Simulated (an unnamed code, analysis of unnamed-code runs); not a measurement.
# The hydrogen interstitial H_i (8-fold void) in SiO2 (P3_121) at charge +1

Wanted: the geometry of H_i (8-fold void) at charge +1 in SiO2 (P3_121), and the states that it brings. We take a cell of 72 host atoms with 1 H put in.

Program: the unnamed code. Level of theory: plane-wave PAW DFT, PBE; relaxation and single points of a defect supercell at fixed charge in a uniform background. Results are calculated unless marked as measured.

In doubt: warnings of the run leave room for a lower electronic state, so energies may not be the lowest and differences between runs may mislead.

### Step 1. The structure

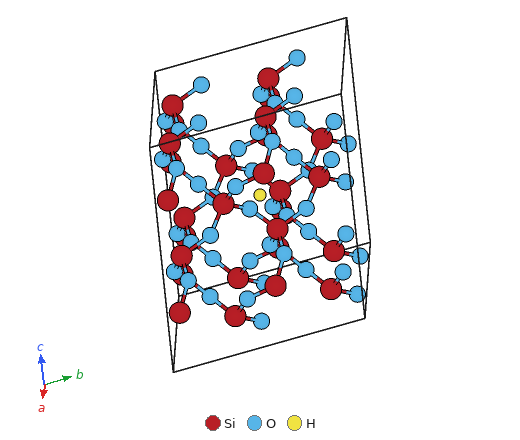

The starting structure, seen slightly off an axis (silicon red, oxygen blue, hydrogen yellow). Some periodic images of atoms are drawn too.

The cell holds 73 atoms: 24 Si, 48 O and 1 H. Its edges and angles: a = 10.042 Å, b = 10.042 Å, c = 11.019 Å, α = 90.0°, β = 90.0°, γ = 120.0°. It derives from SiO2 (space group P3_121). Nearest the centre at fractional (1.000, 0.173, 0.083): H73 at 0.00 Å, O13 at 2.35 Å, O44 at 2.35 Å, O59 at 2.35 Å, O7 at 2.35 Å, O54 at 2.38 Å, O6 at 2.38 Å, Si1 at 2.49 Å. The cell carries charge +1.

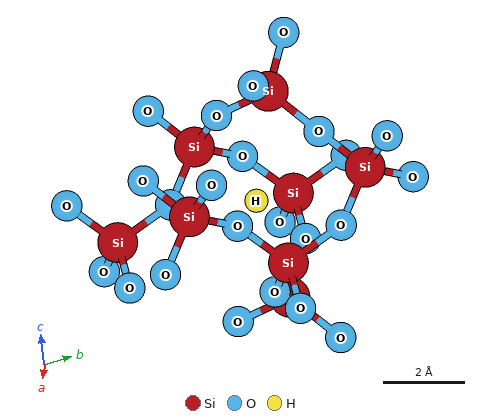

The atoms within 5 Å of the centre.

Screening for the image-charge correction: ε∞ = (2.49, 2.49, 2.52), ε0 = (4.64, 4.64, 4.86), computed on the host (DFPT, PBEsol, on the r2SCAN cell), and a cell off the functional's own equilibrium shifts the ionic part.

The cell's shortest repeat is 10.0 Å.

### Step 2. Relaxation, PBE

Random displacements of about 0.05 Å break the site symmetry at the start, so that the relaxation can reach a distorted minimum if there is one. Forces are taken at the zone centre alone. The cell holds 1 electron fewer than the neutral one, with a uniform background that keeps it neutral on the whole.

Input file qp1.relax_smeared/input.yaml:

```yaml
crystal:
  lattice:
    - [10.04161212, 0.0, 0.0]
    - [-5.02080606, 8.69629119, 0.0]
    - [0.0, 0.0, 11.01850023]
  atoms:
    - { symbol: Si, position: [0.26176461, 0.26176461, 0.0] }
    - { symbol: Si, position: [0.0, 0.23823539, 0.33333333] }
    - { symbol: Si, position: [0.23823539, 0.0, 0.16666667] }
    - { symbol: O, position: [0.1279374, 0.20722399, 0.39723509] }
    - { symbol: O, position: [0.29277601, 0.42071341, 0.06390176] }
    - { symbol: O, position: [0.07928659, 0.3720626, 0.23056842] }
    - { symbol: O, position: [0.20722399, 0.1279374, 0.10276491] }
    - { symbol: O, position: [0.3720626, 0.07928659, 0.26943158] }
    - { symbol: O, position: [0.42071341, 0.29277601, 0.43609824] }
    - { symbol: Si, position: [0.26176461, 0.26176461, 0.5] }
    - { symbol: Si, position: [0.0, 0.23823539, 0.83333333] }
    - { symbol: Si, position: [0.23823539, 0.0, 0.66666667] }
    - { symbol: O, position: [0.1279374, 0.20722399, 0.89723509] }
    - { symbol: O, position: [0.29277601, 0.42071341, 0.56390176] }
    - { symbol: O, position: [0.07928659, 0.3720626, 0.73056842] }
    - { symbol: O, position: [0.20722399, 0.1279374, 0.60276491] }
    - { symbol: O, position: [0.3720626, 0.07928659, 0.76943158] }
    - { symbol: O, position: [0.42071341, 0.29277601, 0.93609824] }
    - { symbol: Si, position: [0.26176461, 0.76176461, 0.0] }
    - { symbol: Si, position: [0.0, 0.73823539, 0.33333333] }
    - { symbol: Si, position: [0.23823539, 0.5, 0.16666667] }
    - { symbol: O, position: [0.1279374, 0.70722399, 0.39723509] }
    - { symbol: O, position: [0.29277601, 0.92071341, 0.06390176] }
    - { symbol: O, position: [0.07928659, 0.8720626, 0.23056842] }
    - { symbol: O, position: [0.20722399, 0.6279374, 0.10276491] }
    - { symbol: O, position: [0.3720626, 0.57928659, 0.26943158] }
    - { symbol: O, position: [0.42071341, 0.79277601, 0.43609824] }
    - { symbol: Si, position: [0.26176461, 0.76176461, 0.5] }
    - { symbol: Si, position: [0.0, 0.73823539, 0.83333333] }
    - { symbol: Si, position: [0.23823539, 0.5, 0.66666667] }
    - { symbol: O, position: [0.1279374, 0.70722399, 0.89723509] }
    - { symbol: O, position: [0.29277601, 0.92071341, 0.56390176] }
    - { symbol: O, position: [0.07928659, 0.8720626, 0.73056842] }
    - { symbol: O, position: [0.20722399, 0.6279374, 0.60276491] }
    - { symbol: O, position: [0.3720626, 0.57928659, 0.76943158] }
    - { symbol: O, position: [0.42071341, 0.79277601, 0.93609824] }
    - { symbol: Si, position: [0.76176461, 0.26176461, 0.0] }
    - { symbol: Si, position: [0.5, 0.23823539, 0.33333333] }
    - { symbol: Si, position: [0.73823539, 0.0, 0.16666667] }
    - { symbol: O, position: [0.6279374, 0.20722399, 0.39723509] }
    - { symbol: O, position: [0.79277601, 0.42071341, 0.06390176] }
    - { symbol: O, position: [0.57928659, 0.3720626, 0.23056842] }
    - { symbol: O, position: [0.70722399, 0.1279374, 0.10276491] }
    - { symbol: O, position: [0.8720626, 0.07928659, 0.26943158] }
    - { symbol: O, position: [0.92071341, 0.29277601, 0.43609824] }
    - { symbol: Si, position: [0.76176461, 0.26176461, 0.5] }
    - { symbol: Si, position: [0.5, 0.23823539, 0.83333333] }
    - { symbol: Si, position: [0.73823539, 0.0, 0.66666667] }
    - { symbol: O, position: [0.6279374, 0.20722399, 0.89723509] }
    - { symbol: O, position: [0.79277601, 0.42071341, 0.56390176] }
    - { symbol: O, position: [0.57928659, 0.3720626, 0.73056842] }
    - { symbol: O, position: [0.70722399, 0.1279374, 0.60276491] }
    - { symbol: O, position: [0.8720626, 0.07928659, 0.76943158] }
    - { symbol: O, position: [0.92071341, 0.29277601, 0.93609824] }
    - { symbol: Si, position: [0.76176461, 0.76176461, 0.0] }
    - { symbol: Si, position: [0.5, 0.73823539, 0.33333333] }
    - { symbol: Si, position: [0.73823539, 0.5, 0.16666667] }
    - { symbol: O, position: [0.6279374, 0.70722399, 0.39723509] }
    - { symbol: O, position: [0.79277601, 0.92071341, 0.06390176] }
    - { symbol: O, position: [0.57928659, 0.8720626, 0.23056842] }
    - { symbol: O, position: [0.70722399, 0.6279374, 0.10276491] }
    - { symbol: O, position: [0.8720626, 0.57928659, 0.26943158] }
    - { symbol: O, position: [0.92071341, 0.79277601, 0.43609824] }
    - { symbol: Si, position: [0.76176461, 0.76176461, 0.5] }
    - { symbol: Si, position: [0.5, 0.73823539, 0.83333333] }
    - { symbol: Si, position: [0.73823539, 0.5, 0.66666667] }
    - { symbol: O, position: [0.6279374, 0.70722399, 0.89723509] }
    - { symbol: O, position: [0.79277601, 0.92071341, 0.56390176] }
    - { symbol: O, position: [0.57928659, 0.8720626, 0.73056842] }
    - { symbol: O, position: [0.70722399, 0.6279374, 0.60276491] }
    - { symbol: O, position: [0.8720626, 0.57928659, 0.76943158] }
    - { symbol: O, position: [0.92071341, 0.79277601, 0.93609824] }
    - { symbol: H, position: [1.0, 0.173454, 0.083333] }
  host:
    repeats: [2, 2, 2]
    atoms:
      - { symbol: Si, position: [0.52352922, 0.52352922, 0.0] }
      - { symbol: Si, position: [0.0, 0.47647078, 0.66666667] }
      # ... 7 more atoms of the perfect host
total_charge: 1
basis:
  ecutwfc: 420
  xc_grid: 2
hamiltonian:
  xc: pbe
  pseudopotentials: { kind: paw, paw: { folder: soft_1 } }
kpoints:
  mp_grid: { grid: [1, 1, 1] }
scf:
  occupations: { method: fermi_dirac, width: 0.01 }
  max_iter: 60
output:
  forces: true
  charged_corrections:
    epsilon: [2.49, 2.49, 2.52]
    static_epsilon: [4.64, 4.64, 4.86]
    defect_position: [1.0, 0.173454, 0.083333]
relax:
  f_tol: 0.01
  max_steps: 80
  random_displacement: { amplitude: 0.05, seed: 4832 }
checkpoint:
  write: "../qp1.relax_smeared.run"
  compress: false
  write_wavefunctions: true
  write_every: 100000
```

Run with:

```
dft run input.yaml --threads 4 --pin off --max-ram 7536MiB --backend cpu --events-out ev --progress --plain --runs-dir out
```

Numbers of over 12 decimals in the logs are rounded to 6 here.

Output:

```text
[... repeated set-up lines and file paths are left out, and long positions are rounded to six places ...]
Engine: dft, aarch64-unknown-linux-gnu
Pseudopotentials: kind: paw
Pseudopotential: Si, paw, valence charge 4, recommended cutoff 420 eV (normal), soft_1/Si.paw
Pseudopotential: O, paw, valence charge 6, recommended cutoff 420 eV (normal), soft_1/O.paw
Pseudopotential: H, paw, valence charge 1, recommended cutoff 420 eV (normal), soft_1/H.paw
Functional definition: PBE
  parameter kappa = 0.804
  parameter beta = 0.066725
  exchange = pbe_x(kappa = kappa, mu = beta*pi^2/3)
  correlation = pbe_c(beta = beta)
Crystal: 73 atoms, lattice volume = 962.188 Å³
Basis set: ecut = 420 eV, 18793 PW (Γ), exchange–correlation on 144×144×150 points (8 copies of the dense FFT grid, shifted against one another)
Bands: 265, of which v1, the nominal top of the filled ones, is band 192 counted from 1 (191 counted from 0)
Symmetry: 1 space group operations
k-points: 1
Non-local potential: Si, projectors of the file, l = 0: 2, l = 1: 2, l = 2: 1
Non-local potential: O, projectors of the file, l = 0: 2, l = 1: 2, l = 2: 1
Non-local potential: H, projectors of the file, l = 0: 2, l = 1: 1
PAW form: soft (Blöchl's): semilocal exchange-correlation on the pseudo side does not see the compensation charge
PAW one-centre angular grid: Si, 110 points (default); XC on 64 Gauss nodes
PAW one-centre angular grid: O, 110 points (default); XC on 64 Gauss nodes
PAW one-centre angular grid: H, 110 points (default); XC on 64 Gauss nodes
Initial density: superposition of atomic densities (chi_scale 0.1, normalization cell), built separately for each of the 2 bonded fragments (scf.initial_density.interfragment_charge_transfer: auto; true builds it for the cell as a whole; [...]
Initial wavefunctions: pseudopotential atomic-orbital guess
Functional: x = pbe(κ = 0.804, μ = 0.219515), c = pbe(β = 0.066725)
SCF iter   1: F=—  HF=-42636.428293 eV  |F-HF|=—  |Δ(HF+E_count)|=         —  Δρ=1.36e-1  dr2=1.64e2  ethr=3.10e-3  ⟨swp⟩=6.0  Hψ=1182  notcnv=0  defer=29
preconditioner: auto → Resta (q_TF=auto, 2.341 Å⁻¹)  ε∞=2.7  [insulator: Δε(μ)=4.253 eV  Ē_g=17.836 eV  σ=0.010 eV  W_gap=1.00  n_scr=212 (ndim 8)  ℏωp=23.5 eV  f_vac=0.014  D(μ)=0.00/eV (n_scr^D=0)  ε∞_Penn≈2.7]
SCF iter   2: F=—  HF=-42590.793758 eV  |F-HF|=—  |Δ(HF+E_count)|=    4.56e1  Δρ=4.48e-2  dr2=8.15e0  ethr=3.10e-3  ⟨swp⟩=4.0  Hψ=643  notcnv=0  defer=66
SCF iter   3: F=—  HF=-42590.463323 eV  |F-HF|=—  |Δ(HF+E_count)|=   3.30e-1  Δρ=3.97e-2  dr2=2.29e1  ethr=2.12e-3  ⟨swp⟩=2.0  Hψ=312  notcnv=0  defer=66  recentre
SCF iter   4: F=—  HF=-42591.537473 eV  |F-HF|=—  |Δ(HF+E_count)|=    1.07e0  Δρ=2.15e-2  dr2=5.75e0  ethr=2.12e-3  ⟨swp⟩=4.0  Hψ=406  notcnv=0  defer=66
SCF iter   5: F=—  HF=-42591.366900 eV  |F-HF|=—  |Δ(HF+E_count)|=   1.71e-1  Δρ=1.36e-2  dr2=3.62e0  ethr=1.50e-3  ⟨swp⟩=2.0  Hψ=311  notcnv=0  defer=66
SCF iter   6: F=—  HF=-42591.048438 eV  |F-HF|=—  |Δ(HF+E_count)|=   3.18e-1  Δρ=1.15e-2  dr2=2.59e0  ethr=9.43e-4  ⟨swp⟩=3.0  Hψ=208  notcnv=0  defer=66
SCF iter   7: F=—  HF=-42590.739189 eV  |F-HF|=—  |Δ(HF+E_count)|=   3.09e-1  Δρ=8.96e-3  dr2=1.60e0  ethr=6.75e-4  ⟨swp⟩=2.0  Hψ=312  notcnv=0  defer=66
SCF iter   8: F=—  HF=-42590.543534 eV  |F-HF|=—  |Δ(HF+E_count)|=   1.96e-1  Δρ=6.86e-3  dr2=9.90e-1  ethr=4.16e-4  ⟨swp⟩=3.0  Hψ=210  notcnv=0  defer=66
SCF iter   9: F=—  HF=-42590.401780 eV  |F-HF|=—  |Δ(HF+E_count)|=   1.42e-1  Δρ=2.24e-2  dr2=1.08e1  ethr=2.58e-4  ⟨swp⟩=4.0  Hψ=220  notcnv=0  defer=66  recentre
SCF iter  10: F=—  HF=-42590.664215 eV  |F-HF|=—  |Δ(HF+E_count)|=   2.62e-1  Δρ=2.78e-2  dr2=1.69e1  ethr=2.58e-4  ⟨swp⟩=2.0  Hψ=310  notcnv=0  defer=66
SCF iter  11: F=—  HF=-42591.191430 eV  |F-HF|=—  |Δ(HF+E_count)|=   5.27e-1  Δρ=3.13e-2  dr2=2.01e1  ethr=2.58e-4  ⟨swp⟩=3.0  Hψ=210  notcnv=0  defer=66
SCF iter  12: F=—  HF=-42590.583545 eV  |F-HF|=—  |Δ(HF+E_count)|=   6.08e-1  Δρ=2.78e-2  dr2=1.67e1  ethr=2.58e-4  ⟨swp⟩=2.0  Hψ=310  notcnv=0  defer=66
SCF iter  13: F=—  HF=-42590.585257 eV  |F-HF|=—  |Δ(HF+E_count)|=   1.71e-3  Δρ=7.47e-3  dr2=1.12e0  ethr=2.58e-4  ⟨swp⟩=4.0  Hψ=258  notcnv=0  defer=66
SCF iter  14: F=—  HF=-42590.455592 eV  |F-HF|=—  |Δ(HF+E_count)|=   1.30e-1  Δρ=2.65e-2  dr2=1.52e1  ethr=2.58e-4  ⟨swp⟩=3.0  Hψ=319  notcnv=0  defer=66  recentre
SCF iter  15: F=—  HF=-42590.466732 eV  |F-HF|=—  |Δ(HF+E_count)|=   1.11e-2  Δρ=5.91e-3  dr2=7.22e-1  ethr=2.58e-4  ⟨swp⟩=3.0  Hψ=210  notcnv=0  defer=66
SCF iter  16: F=—  HF=-42590.370703 eV  |F-HF|=—  |Δ(HF+E_count)|=   9.60e-2  Δρ=3.91e-3  dr2=3.06e-1  ethr=1.88e-4  ⟨swp⟩=2.0  Hψ=312  notcnv=0  defer=66
SCF iter  17: F=—  HF=-42590.418432 eV  |F-HF|=—  |Δ(HF+E_count)|=   4.77e-2  Δρ=2.60e-2  dr2=1.43e1  ethr=7.97e-5  ⟨swp⟩=3.0  Hψ=210  notcnv=0  defer=66  recentre
SCF iter  18: F=—  HF=-42590.371004 eV  |F-HF|=—  |Δ(HF+E_count)|=   4.74e-2  Δρ=1.75e-2  dr2=6.42e0  ethr=7.97e-5  ⟨swp⟩=1.0  Hψ=199  notcnv=0  defer=66
SCF iter  19: F=—  HF=-42590.367755 eV  |F-HF|=—  |Δ(HF+E_count)|=   3.25e-3  Δρ=1.57e-2  dr2=5.14e0  ethr=7.97e-5  ⟨swp⟩=1.0  Hψ=199  notcnv=0  defer=66
SCF iter  20: F=—  HF=-42590.502123 eV  |F-HF|=—  |Δ(HF+E_count)|=   1.34e-1  Δρ=2.94e-2  dr2=1.82e1  ethr=7.97e-5  ⟨swp⟩=3.0  Hψ=205  notcnv=0  defer=66  recentre
[...]
relax step  24: F+E_penalty+E_count = -42597.89244799 eV  Δ(F+E_penalty+E_count) = -2.580e-3 eV  max|allowed force component| = 7.529e-2 eV/Å  Δτ_max = 0.0732 Å  (7 SCF iters, dr2 threshold 3.08e-7 eV, accepted)
relax step  25: F+E_penalty+E_count = -42597.89864669 eV  Δ(F+E_penalty+E_count) = -6.199e-3 eV  max|allowed force component| = 1.997e-1 eV/Å  Δτ_max = 0.1098 Å  (5 SCF iters, dr2 threshold 5.67e-6 eV, accepted)
relax step  26: F+E_penalty+E_count = -42597.90836492 eV  Δ(F+E_penalty+E_count) = -9.718e-3 eV  max|allowed force component| = 5.981e-1 eV/Å  Δτ_max = 0.1681 Å  (5 SCF iters, dr2 threshold 3.99e-5 eV, accepted)
relax step  27: F+E_penalty+E_count = -42597.91519579 eV  Δ(F+E_penalty+E_count) = -6.831e-3 eV  max|allowed force component| = 1.018e0 eV/Å  Δτ_max = 0.1775 Å  (5 SCF iters, dr2 threshold 1.00e-4 eV, accepted)
relax step  28: F+E_penalty+E_count = -42597.96975242 eV  Δ(F+E_penalty+E_count) = -5.456e-2 eV  max|allowed force component| = 2.737e-1 eV/Å  Δτ_max = 0.1566 Å  (6 SCF iters, dr2 threshold 1.00e-4 eV, accepted)
relax step  29: F+E_penalty+E_count = -42597.97669419 eV  Δ(F+E_penalty+E_count) = -6.942e-3 eV  max|allowed force component| = 1.965e-1 eV/Å  Δτ_max = 0.0377 Å  (6 SCF iters, dr2 threshold 5.42e-6 eV, accepted)
relax step  30: F+E_penalty+E_count = -42597.98113545 eV  Δ(F+E_penalty+E_count) = -4.441e-3 eV  max|allowed force component| = 8.348e-2 eV/Å  Δτ_max = 0.0397 Å  (6 SCF iters, dr2 threshold 2.79e-6 eV, accepted)
relax step  31: F+E_penalty+E_count = -42597.98136120 eV  Δ(F+E_penalty+E_count) = -2.258e-4 eV  max|allowed force component| = 8.590e-2 eV/Å  Δτ_max = 0.0225 Å  (5 SCF iters, dr2 threshold 1.26e-6 eV, accepted)
relax step  32: F+E_penalty+E_count = -42597.98242683 eV  Δ(F+E_penalty+E_count) = -1.066e-3 eV  max|allowed force component| = 2.060e-2 eV/Å  Δτ_max = 0.0115 Å  (5 SCF iters, dr2 threshold 1.33e-6 eV, accepted)
relax step  33: F+E_penalty+E_count = -42597.98250594 eV  Δ(F+E_penalty+E_count) = -7.911e-5 eV  max|allowed force component| = 1.004e-2 eV/Å  Δτ_max = 0.0022 Å  (5 SCF iters, accepted)
[...]
relax step  34: F+E_penalty+E_count = -42597.98257974 eV  Δ(F+E_penalty+E_count) = -7.380e-5 eV  max|allowed force component| = 3.267e-3 eV/Å  Δτ_max = 0.0043 Å  (6 SCF iters, accepted)
NSCF: frozen V_eff on 1 k-points
the band table was solved once a step of the walk had ended and its energy, with any forces and stress, was formed, with the checks that follow a solve (1293 applications of the Hamiltonian). They found nothing against the state; [...]
SCF converged after 6 iterations
Free energy (F): -42597.982580 eV
Harris-Foulkes:  -42597.982580 eV  (|F-HF|=7.28e-9)
Internal energy: -42597.982580 eV  (E = F + TS)
E sigma→0 (E₀):  -42597.982580 eV
Fermi energy:    4.807524 eV
--- Per-component energies (eV) ---
  E_band       = -1848.330019
  E_kinetic    = 9306.356417
  E_local      = -24293.377244  (includes V_loc(G=0)·N_el)
  E_nonlocal   = 3031.323461
  E_hartree    = 8929.118796
  E_xc         = -4814.840868
  E_vxc        = -5563.148930  (∫ρ·V_xc dr)
  E_paw        = -20142.862129  (= ΣΔE_a)
  E_vpaw       = -2187.757275  (= ΣTr[D̂ρ^β])
  E_aug_tail   = 0.039171  (compensation charges beyond the density's cutoff)
  E_ewald      = -14613.740184
  E_smearing   = -0.000000  (= −TS)
  E_closure    = 0.000000  (closes the sum)
  E_deformation_potential = 11.224985  (in the stress; not in F)
  Σ components = -42597.982580   (vs F -42597.982580, Δ=0.00e0)
--- Forces (eV/Å), atoms counted from 1 ---
  atom   1  Si    -0.00110471     0.00009570     0.00007980
  atom   2  Si     0.00253663     0.00111812     0.00152528
  [... 2 atoms left out ...]
  atom   5  O     -0.00005788     0.00022438     0.00027806
  atom   6  O      0.00001439     0.00136176    -0.00094263
  atom   7  O      0.00021063    -0.00011424    -0.00025376
  [... 5 atoms left out ...]
  atom  13  O     -0.00007648    -0.00018913    -0.00022308
  [... 25 atoms left out ...]
  atom  39  Si    -0.00084273    -0.00042562     0.00189472
  [... 4 atoms left out ...]
  atom  44  O      0.00010100    -0.00041868    -0.00072141
  [... 9 atoms left out ...]
  atom  54  O     -0.00081762     0.00000790     0.00094719
  [... 4 atoms left out ...]
  atom  59  O      0.00076106    -0.00132854    -0.00169207
  [... 13 atoms left out ...]
  atom  73  H      0.00174063     0.00177901     0.00246515
  max |Σ_I F_I| component: 1.97e-5 eV/Å
--- Charged-cell corrections in eV (Makov–Payne, q = +1.000 e, ε = [4.640, 4.640, 4.860]) ---
  F (periodic)     = -42597.982580  (uncorrected; the corrections below are reported, never added to it)
  E_corr1          = +0.439665  (monopole, q²α_M/2ε̄L, of the cell on which ε is isotropic)
  F Makov-Payne    = -42597.542914  (F + E_corr1; no measured alignment; for a localised charge, not one spread in a band: unchecked)
  no potential alignment in this run, which stands beside a crystal: run the host's input off dft write-host-input, and read the two finished runs by dft place-levels (neither reads a slab, a wire or a sheet, whose cell leaves a vacuum)
--- Band table (eV) ---
  k-point 0: bands = ["-18.4714", "-17.1495", "-16.9605", "-16.8191", [... 257 left out ...] "13.5308", "13.5901", "13.6182", "13.6425"]
--- Relaxed structure (34 steps of the walk, 31 accepted, 0 SCFs on fresh bases) ---
  F+E_penalty+E_count = -42597.98257974 eV   max|allowed force component| = 3.267e-3 eV/Å
  atoms:
    - { symbol: Si, position: [0.259707, 0.259981, 0.004656] }
    - { symbol: Si, position: [0.004000, 0.234141, 0.340284] }
    [... 2 atoms left out ...]
    - { symbol: O, position: [0.298370, 0.420330, 0.069230] }
    - { symbol: O, position: [0.091592, 0.371258, 0.241429] }
    - { symbol: O, position: [0.204626, 0.123859, 0.104286] }
    [... 5 atoms left out ...]
    - { symbol: O, position: [0.116531, 0.210020, 0.909248] }
    [... 25 atoms left out ...]
    - { symbol: Si, position: [0.750142, -0.000710, 0.164682] }
    [... 4 atoms left out ...]
    - { symbol: O, position: [0.876764, 0.079884, 0.270871] }
    [... 9 atoms left out ...]
    - { symbol: O, position: [0.933790, 0.335805, 0.924935] }
    [... 4 atoms left out ...]
    - { symbol: O, position: [0.807240, 0.917655, 0.067029] }
    [... 13 atoms left out ...]
    - { symbol: H, position: [0.993685, 0.452034, -0.081530] }
```

Run time: 3.2 min. Hardware: 4 threads of Arm Neoverse V2, shared host; peak memory 1.2 GiB; 12 min of CPU time.

(Continued in part 2 of 2.)

[Logs are printed without paths, hosts, clocks, repeated set-up lines and the standing remarks that a program may print on its own settings, such as how far it seeks lower states.]

[Hosts, paths, dates, database ids (printed as entryN), source tags and the programs' standing remarks are cut or masked in the printed files.]

[A defect's name tells the site on which it was built; relaxed atoms can leave that site.]

[For some hosts the program warned that the k-mesh of the response run may be too coarse for force constants and the static dielectric constant; such warnings are not shown here.]
